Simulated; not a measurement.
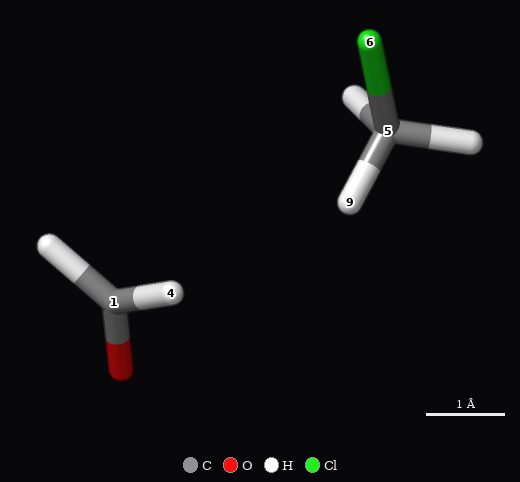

**Figure 1.** The input geometry (stick view, seen at a tilt; atoms are numbered from 1 in the order of the input).

**Single-point calculation of C$_{2}$H$_{5}$ClO**

C$_{2}$H$_{5}$ClO, SMILES C=O.CCl, computed with RHF-CCSD(T), frozen core/def2-TZVPPD.

The geometry: rigid move from PBE0-D4/def2-TZVP.

The program's output:
```
Functional definition: HF
  name "HF"
  cite "Fock, Z. Phys. 61, 126 (1930) doi:10.1007/BF01340294"
  parent pbe
  exchange = exact_x
  correlation = 0
1444 factors; integrals over basis functions are off by at most 8.9e-4 eV
mean field evaluation 1: about -16679.4068 eV, gradient 3.6e1 eV
mean field evaluation 2: about -16679.5253 eV, gradient 3.6e1 eV
mean field evaluation 4: about -16682.1723 eV, gradient 3.5e0 eV
mean field evaluation 8: about -16682.2241 eV, gradient 3.2e-1 eV
mean field evaluation 16: about -16679.4063 eV, gradient 3.6e1 eV
mean field -16682.22506117 eV, -613.0604633797 hartree, gradient 9.2e-6 eV, S^2 0.000000; 0 other end points of the search recorded, 0 dependent functions left out
8 core orbitals not correlated: weight in the atoms' cores, before any rotation towards them, 1.000 or more for the frozen orbitals, at most 0.000 for the correlated occupied ones
reference -16682.22506117 eV, -613.0604633797 hartree; 13, 13 occupied and 229, 229 virtual orbitals, 1444 factors
second order -20.95983004 eV of doubles, -0.00000000 eV of singles
cycle   1  -21.41793508 eV  change   -4.6e-1 eV  update   1.0e-1
cycle   2  -21.95342106 eV  change   -5.4e-1 eV  update   3.1e-2
cycle   3  -22.09256857 eV  change   -1.4e-1 eV  update   1.6e-2
cycle   4  -22.08208688 eV  change    1.0e-2 eV  update   4.0e-3
cycle   5  -22.08239487 eV  change   -3.1e-4 eV  update   1.8e-3
cycle   6  -22.08317659 eV  change   -7.8e-4 eV  update   5.5e-4
cycle   7  -22.08297907 eV  change    2.0e-4 eV  update   2.0e-4
cycle   8  -22.08296041 eV  change    1.9e-5 eV  update   6.8e-5
cycle   9  -22.08298149 eV  change   -2.1e-5 eV  update   2.3e-5
```

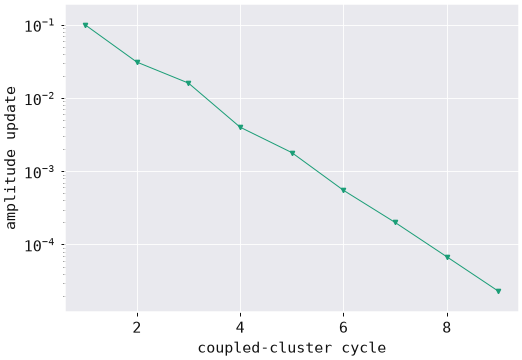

**Figure 2.** Convergence of the coupled-cluster equations: amplitude update against the coupled-cluster cycle. The residual falls at every step.

```
perturbative correction -0.88347179 eV, -0.0324669893 hartree
Total energy: -16705.19151445 eV, -613.9044649705 hartree
```

This output came from the following input.

Input:
```yaml
crystal:
  periodic: [false, false, false]
  atoms:
    - {symbol: C, position_ang: [0.035959, -0.069770, -1.944384]}
    - {symbol: O, position_ang: [-0.999975, -0.531663, -1.557027]}
    - {symbol: H, position_ang: [0.935860, -0.695253, -2.099381]}
    - {symbol: H, position_ang: [0.148049, 1.006533, -2.176922]}
    - {symbol: C, position_ang: [-0.198071, 0.120965, 4.787082]}
    - {symbol: Cl, position_ang: [1.272781, 0.769149, 4.029470]}
    - {symbol: H, position_ang: [-0.664722, 0.917784, 5.360780]}
    - {symbol: H, position_ang: [0.088633, -0.700761, 5.438521]}
    - {symbol: H, position_ang: [-0.862827, -0.226177, 3.998895]}
basis:
  gaussian: {orbitals: "def2-TZVPPD.json"}
correlation: {method: ccsd_t}
```

Summary:

```tsv
quantity	value
outcome	converged
total energy	−16705.1915 eV
mean-field energy	−16682.2251 eV
CCSD correlation	−22.0830 eV
(T) correction	−0.8835 eV
T1 diagnostic	0.012
SCF solution under orbital rotations	stable
hardware	4 CPU threads, shared host
wall time	34 s (CPU time 2.1 min)
peak memory	5.9 GiB
```
